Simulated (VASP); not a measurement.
## Single-point calculation of C

The run: single-point calculation of C (P6₃/mmc, 4 atoms in the cell). Method and program: Kohn-Sham DFT of a periodic cell, PBEsol, VASP PAW PBE potentials, minimal, no spin polarisation (VASP 6.6.1).

The structure derives from an entry of the Crystallography Open Database.

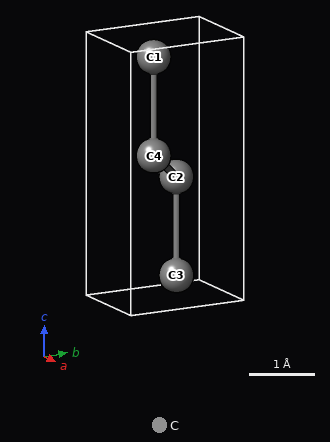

The structure (ball-and-stick view of the cell of the calculation, seen slightly off an axis; atoms are numbered from 1 in the order of the input).

### INCAR
```
ENCUT = 500.000000
SIGMA = 0.050000
EDIFF = 1.00e-06
ALGO = Fast
GGA = PS
PREC = Accurate
ISIF = 2
ISMEAR = 0
NELM = 100
LASPH = .TRUE.
LCHARG = .TRUE.
LELF = .TRUE.
LVHAR = .TRUE.
LWAVE = .FALSE.
LREAL = .FALSE.
```

### KPOINTS
```
KPOINTS created by Atomic Simulation Environment
0
Gamma
12 12 7
0 0 0
```

### POSCAR
```
C 
 1.0000000000000000
     2.5221000000000000    0.0000000000000000    0.0000000000000000
    -1.2610499999999993    2.1842026708847331    0.0000000000000000
     0.0000000000000000    0.0000000000000000    4.1185999999999998
 C  
   4
Cartesian
  1.2610500001261051  0.7280675568887709  3.8611874999999998
 -0.0000000001261045  1.4561351139959626  1.8018874999999999
 -0.0000000001261047  1.4561351139959620  0.2574125000000000
  1.2610500001261051  0.7280675568887710  2.3167125000000000
```

Command:
```bash
python run.py
```

### OSZICAR
```
N       E                     dE             d eps       ncg     rms          rms(c)
DAV:   1     0.268132183036E+02    0.26813E+02   -0.84438E+03  1824   0.125E+03
DAV:   2    -0.375669705609E+02   -0.64380E+02   -0.58985E+02  2680   0.213E+02
DAV:   3    -0.396972300307E+02   -0.21303E+01   -0.21142E+01  2388   0.361E+01
DAV:   4    -0.397176742731E+02   -0.20444E-01   -0.20431E-01  2216   0.394E+00
DAV:   5    -0.397180360630E+02   -0.36179E-03   -0.36175E-03  2376   0.465E-01    0.792E+00
RMM:   6    -0.387225541745E+02    0.99548E+00   -0.60367E-01  1830   0.621E+00    0.467E+00
RMM:   7    -0.383753380410E+02    0.34722E+00   -0.97336E-01  2023   0.825E+00    0.921E-01
RMM:   8    -0.383803149143E+02   -0.49769E-02   -0.55498E-02  1904   0.244E+00    0.168E-01
RMM:   9    -0.383808208953E+02   -0.50598E-03   -0.12665E-02  2112   0.101E+00    0.820E-02
RMM:  10    -0.383808889569E+02   -0.68062E-04   -0.18571E-03  2061   0.395E-01    0.345E-02
RMM:  11    -0.383809056378E+02   -0.16681E-04   -0.47113E-04  2244   0.173E-01    0.233E-03
RMM:  12    -0.383809129669E+02   -0.73290E-05   -0.68841E-05  2221   0.720E-02    0.312E-03
RMM:  13    -0.383809149135E+02   -0.19466E-05   -0.16554E-05  2052   0.296E-02    0.221E-03
RMM:  14    -0.383809156457E+02   -0.73226E-06   -0.32872E-06  1534   0.135E-02
   1 F= -.38380916E+02 E0= -.38380916E+02  d E =-.261653E-17
```

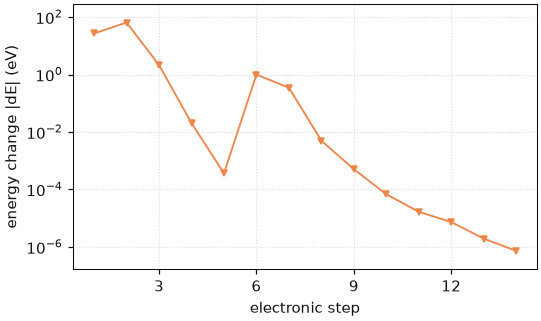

Convergence of the self-consistent field: energy change |dE| against the electronic step. It takes 14 electronic steps. The density is held fixed in the first few steps, and dE rises again when its update begins.

### Results in brief

- outcome: converged
- space group (tolerance 0.01 Å): P6₃/mmc (194)
- electrons treated: 16
- free energy: −38.3809 eV
- Fermi energy: 10.286 eV
- gap on the k-point mesh: 3.14 eV
- pressure: −2.25 GPa
- largest force (length of the vector): 0.037 eV/Å
- hardware: 1 thread of Intel Xeon (Granite Rapids), 360 GiB of memory available, shared host
- wall time: 14 s
- peak memory: 0.12 GiB
